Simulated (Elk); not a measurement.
# AgI: which peaks come from the k-mesh?

AgI (space group F4̄3m, No. 216); a = 6.473 Å. Two runs with PBE in Elk differ in the mesh of k-points alone. The plot shows ε₂, with Lorentzian lines of 0.30 eV full width.

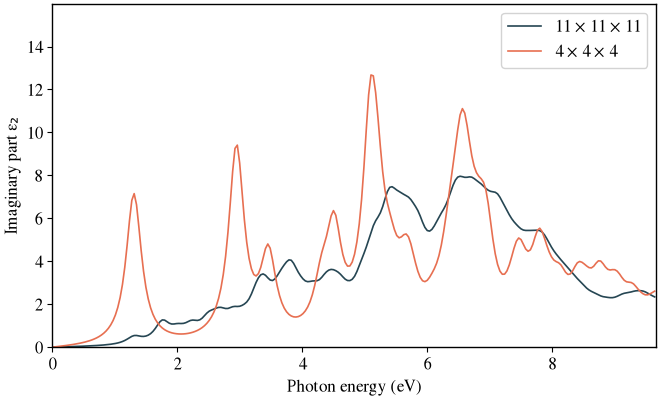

The two curves differ by up to 59 % of the tallest peak. The coarse mesh has peaks at 1.3, 2.9, 4.5 and 5.1 eV where the fine one gives less than two thirds of the height. With few points each transition shows as a line of its own, so such peaks belong largely to the sampling, not to the crystal. The dielectric constant ε∞ changes as well, from 7.42 to 5.65.

Unless a measurement is named, the values are calculated.

Measured cost of this study's runs, whether or not they are used above (Elk, PBE, LAPW, AgI, 2 atoms), all on 4 threads of Arm Neoverse N1, shared host:

| run | k-mesh | wall time |
| --- | --- | --- |
| SCF | 4×4×4 | 10 s |
| independent-particle spectrum | 4×4×4 | 0.58 s |
| SCF | 11×11×11 | 34 s |
| independent-particle spectrum | 11×11×11 | 3.8 s |

Each time is that of one step. Some steps read the files of earlier runs, which need not all be listed here.
